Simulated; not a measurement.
Single-point calculation of La$_{2}$O$_{3}$

La$_{2}$O$_{3}$ (5 atoms in the cell), computed with DFT, PBE, paw_fr, spin-orbit coupling.

The structure derives from an entry of the Crystallography Open Database.

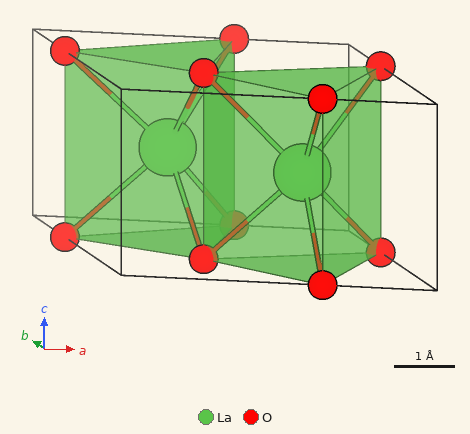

Figure 1. The structure (polyhedral view of the cell of the calculation, seen slightly off an axis; polyhedra are completed across the faces of the cell).

## Results in brief

```csv
quantity,value
outcome,converged
space group (tolerance 0.01 Å),P-62m (189)
electrons treated,40
free energy,−14219.1490 eV
Fermi energy,11.074 eV
net moment of the cell,0.00 μB
integrated absolute moment,0.00 μB
pressure,22.32 GPa
largest force (length of the vector),0.002 eV/Å
hardware,"8 threads of Arm Neoverse V1, 24 GiB of memory available, shared host"
wall time,8.3 s (CPU time 63 s)
peak memory,1.3 GiB
```

## Notes

Settings chosen away from the usual ones: basis.ecutrho_ratio = 4, hamiltonian.pseudopotentials = {"kind": "paw_fr"}, magnetization = {"noncollinear": true, "spin_orbit": true}. The k-point mesh is coarse for a cell of this size, so the results may not be converged.

## Input
```yaml
crystal:
  lattice:
    - [5.45470735689, -4.006715794593e-11, 1.530736628595e-16]
    - [-2.72735367841, 4.723915141297, -9.722026085841e-17]
    - [2.383742493289e-16, -3.719210687341e-17, 3.17682595413]
  atoms:
    - { symbol: La, position: [0.3333333333333, 0.6666666666667, 0.5000324370276] }
    - { symbol: La, position: [0.6666666666667, 0.3333333333333, 0.4999675629724] }
    - { symbol: O, position: [0.3624482450526, 0.3624482450526, -4.303436160495e-18] }
    - { symbol: O, position: [0.6375517549474, 6.563192933553e-18, 6.492765430383e-18] }
    - { symbol: O, position: [1.110223024625e-16, 0.6375517549474, -1.67911640267e-18] }
basis:
  ecutwfc: 420
  ecutrho_ratio: 4
kpoints:
  mp_grid: { grid: [8, 8, 4] }
hamiltonian:
  xc: pbe
  pseudopotentials: { kind: paw_fr }
scf:
  occupations: { method: gaussian, width: 0.05 }
output:
  forces: true
  stress: true
magnetization:
  noncollinear: true
  spin_orbit: true
```

Run as:
```bash
dft run input.yaml --threads 8 --pin off --max-ram 12288MiB --backend cpu --events-out ev --progress --plain --runs-dir out
```

## Output
```
Engine: dft, aarch64-unknown-linux-gnu
Pseudopotentials: kind: paw_fr
Pseudopotential: La, paw_fr, valence charge 11, recommended cutoff 420 eV (normal), La.paw#standard-fr
Pseudopotential: O, paw_fr, valence charge 6, recommended cutoff 420 eV (normal), O.paw#standard-fr
Functional definition: PBE
  parameter kappa = 0.804
  parameter beta = 0.06672455060314922
  exchange = pbe_x(kappa = kappa, mu = beta*pi^2/3)
  correlation = pbe_c(beta = beta)
non-collinear run that drives no moment, with spin-orbit: no starting moment large enough to seed its density (crystal.atoms[].spin), no starting occupations that ask for one, no magnetisation constraint and no magnetic field, so the semilocal B_xc is pinned to zero
Crystal: 5 atoms, lattice volume = 81.859 Å³
Basis set: ecut = 420 eV, 1589 PW (Γ), exchange–correlation on 80×80×48 points (8 copies of the dense FFT grid, shifted against one another)
Bands: 50, of which v1, the nominal top of the filled ones, is band 40 counted from 1 (39 counted from 0)
Symmetry: 6 space group operations + 6 with time reversal
Magnetic group: BNS 150.26 (UNI 1256), of the structure as read, at distance tolerance 4.3e-5 Å
k-points: 35 of 256 (time reversal used)
Projection manifold: j_resolved (fully-relativistic pseudo-atomic orbitals)
Non-local potential: La, projectors of the file, l = 0: 3, l = 1: 4, l = 2: 4, l = 3: 6
Non-local potential: O, projectors of the file, l = 0: 2, l = 1: 4, l = 2: 2
PAW form: soft (Blöchl's): semilocal exchange-correlation on the pseudo side does not see the compensation charge
PAW one-centre angular grid: La, 590 points (default); XC on 64 Gauss nodes
PAW one-centre angular grid: O, 110 points (default); XC on 64 Gauss nodes
Initial density: superposition of atomic densities (chi_scale 0.1, normalization cell, long waves kept (reshape's long-wave potential 0.01 eV rms))
Initial wavefunctions: pseudopotential atomic-orbital guess
Functional: x = pbe(κ = 0.804, μ = 0.2195149727645171), c = pbe(β = 0.06672455060314922)
SCF iter   1: F=—  HF=-14220.704991 eV  |F-HF|=—  |Δ(HF+E_count)|=         —  Δρ=6.59e-2  dr2=5.90e0  dr2_m=0.00e0 (ungated)  ethr=3.10e-3  |M|=0.00e0 ∫|m|=0.00e0 μB  |m|>n=0.0e0 m-floor=0.0e0 τ_xc=0.0e0  β_m=0.30  ⟨swp⟩=4.4  Hψ=9847  notcnv=0
preconditioner: auto → Resta (q_TF=auto, 2.421 Å⁻¹)  ε∞=5.6  [insulator: Δε(μ)=0.822 eV  Ē_g=11.525 eV  σ=0.050 eV  W_gap=1.00  n_scr=26 (ndim 8)  ℏωp=24.6 eV  f_vac=0.000  D(μ)=0.00/eV (n_scr^D=0)  ε∞_Penn≈5.6]
spin=Noncollinear: Resta preconditioning applied to the charge; magnetization (m_x, m_y, m_z) channels mix plain (no charge-response kernel on spin).
SCF iter   2: F=—  HF=-14219.827464 eV  |F-HF|=—  |Δ(HF+E_count)|=   8.78e-1  Δρ=3.40e-2  dr2=2.28e0  dr2_m=0.00e0 (ungated)  ethr=3.10e-3  |M|=0.00e0 ∫|m|=0.00e0 μB  |m|>n=0.0e0 m-floor=0.0e0 τ_xc=0.0e0  β_m=0.43  ⟨swp⟩=4.6  Hψ=3355  notcnv=0  defer=150
SCF iter   3: F=—  HF=-14219.353294 eV  |F-HF|=—  |Δ(HF+E_count)|=   4.74e-1  Δρ=2.04e-2  dr2=8.49e-1  dr2_m=0.00e0 (ungated)  ethr=3.10e-3  |M|=0.00e0 ∫|m|=0.00e0 μB  |m|>n=0.0e0 m-floor=0.0e0 τ_xc=0.0e0  β_m=0.56  ⟨swp⟩=4.1  Hψ=2742  notcnv=0  defer=151
SCF iter   4: F=—  HF=-14219.124064 eV  |F-HF|=—  |Δ(HF+E_count)|=   2.29e-1  Δρ=6.62e-3  dr2=5.16e-2  dr2_m=0.00e0 (ungated)  ethr=2.12e-3  |M|=0.00e0 ∫|m|=0.00e0 μB  |m|>n=0.0e0 m-floor=0.0e0 τ_xc=0.0e0  β_m=0.78  ⟨swp⟩=6.6  Hψ=3900  notcnv=0  defer=163
SCF iter   5: F=—  HF=-14219.143051 eV  |F-HF|=—  |Δ(HF+E_count)|=   1.90e-2  Δρ=2.21e-3  dr2=3.95e-3  dr2_m=0.00e0 (ungated)  ethr=1.29e-4  |M|=0.00e0 ∫|m|=0.00e0 μB  |m|>n=0.0e0 m-floor=0.0e0 τ_xc=0.0e0  β_m=0.89  ⟨swp⟩=3.7  Hψ=2919  notcnv=0  defer=158
SCF iter   6: F=—  HF=-14219.148072 eV  |F-HF|=—  |Δ(HF+E_count)|=   5.02e-3  Δρ=5.54e-4  dr2=3.20e-4  dr2_m=0.00e0 (ungated)  ethr=9.88e-6  |M|=0.00e0 ∫|m|=0.00e0 μB  |m|>n=0.0e0 m-floor=0.0e0 τ_xc=0.0e0  β_m=0.95  ⟨swp⟩=3.0  Hψ=3086  notcnv=0  defer=154
SCF iter   7: F=—  HF=-14219.148873 eV  |F-HF|=—  |Δ(HF+E_count)|=   8.01e-4  Δρ=1.35e-4  dr2=2.09e-5  dr2_m=0.00e0 (ungated)  ethr=8.00e-7  |M|=0.00e0 ∫|m|=0.00e0 μB  |m|>n=0.0e0 m-floor=0.0e0 τ_xc=0.0e0  β_m=0.97  ⟨swp⟩=3.0  Hψ=3048  notcnv=0  defer=154
SCF iter   8: F=—  HF=-14219.149035 eV  |F-HF|=—  |Δ(HF+E_count)|=   1.61e-4  Δρ=2.70e-5  dr2=5.42e-7  dr2_m=0.00e0 (ungated)  ethr=5.22e-8  |M|=0.00e0 ∫|m|=0.00e0 μB  |m|>n=0.0e0 m-floor=0.0e0 τ_xc=0.0e0  β_m=0.99  ⟨swp⟩=2.9  Hψ=2974  notcnv=0  defer=153
SCF iter   9: F=-14219.149037 eV  HF=-14219.149037 eV  |F-HF|=2.81e-8  |Δ(HF+E_count)|=   1.87e-6  Δρ=1.06e-5  dr2=8.19e-8  dr2_m=0.00e0 (ungated)  ethr=2.50e-10  |M|=0.00e0 ∫|m|=0.00e0 μB  |m|>n=0.0e0 m-floor=0.0e0 τ_xc=0.0e0  ⟨swp⟩=24.0  Hψ=12888  notcnv=0
SCF 1 converged in 9 iterations: F = -14219.149037 eV  dr2 = 8.19e-8
  greatest PAW one-centre occupation: 0.972 electrons in one spin orbital (limit 2), on the La atom at site 1 (counted from 0), in its partial waves of l = 0
SCF converged after 9 iterations
Magnetization: |M| = 0.0000 μB,  M = (+0.0000, +0.0000, +0.0000) μB
Absolute magnetization: 0.0000 μB (∫|m|)
  site 0: m = (+0.0000, +0.0000, +0.0000) μB, |m| = 0.0000 μB  (R = 0.97 Å)
  site 1: m = (+0.0000, +0.0000, +0.0000) μB, |m| = 0.0000 μB  (R = 0.97 Å)
  site 2: m = (+0.0000, +0.0000, +0.0000) μB, |m| = 0.0000 μB  (R = 0.97 Å)
  site 3: m = (+0.0000, +0.0000, +0.0000) μB, |m| = 0.0000 μB  (R = 0.97 Å)
  site 4: m = (+0.0000, +0.0000, +0.0000) μB, |m| = 0.0000 μB  (R = 0.97 Å)
Free energy (F): -14219.149037 eV
Harris-Foulkes:  -14219.149037 eV  (|F-HF|=2.81e-8)
Internal energy: -14219.149037 eV  (E = F + TS)
E sigma→0 (E₀):  -14219.149037 eV
Fermi energy:    11.074332 eV
--- Per-component energies (eV) ---
  E_band       = -25.965781
  E_kinetic    = 929.690382
  E_local      = -1897.012449  (includes V_loc(G=0)·N_el)
  E_nonlocal   = 338.564278
  E_hartree    = 714.203314
  E_xc         = -507.953071
  E_vxc        = -588.024691  (∫ρ·V_xc dr)
  E_paw        = -11319.874949  (= ΣΔE_a)
  E_vpaw       = -237.589608  (= ΣTr[D̂ρ^β])
  E_aug_tail   = 0.007287  (compensation charges beyond the density's cutoff)
  E_ewald      = -2476.773829
  E_smearing   = -0.000000  (= −TS)
  E_closure    = -0.000000  (closes the sum)
  Σ components = -14219.149037   (vs F -14219.149037, Δ=0.00e0)
--- Forces (eV/Å), atoms counted from 1 ---
  atom   1  La    -0.00000000    -0.00000000    -0.00029115
  atom   2  La    -0.00000000    -0.00000000     0.00029115
  atom   3  O      0.00086441     0.00149720     0.00000000
  atom   4  O     -0.00172882     0.00000000    -0.00000000
  atom   5  O      0.00086441    -0.00149720     0.00000000
  max |Σ_I F_I| component: 1.26e-17 eV/Å
--- Stress (GPa, compression-positive) ---
       22.289337       0.000000      -0.000000
        0.000000      22.289337      -0.000000
       -0.000000      -0.000000      22.375838
  P = ⅓ Tr σ = 22.3182 GPa (223.182 kbar)
```
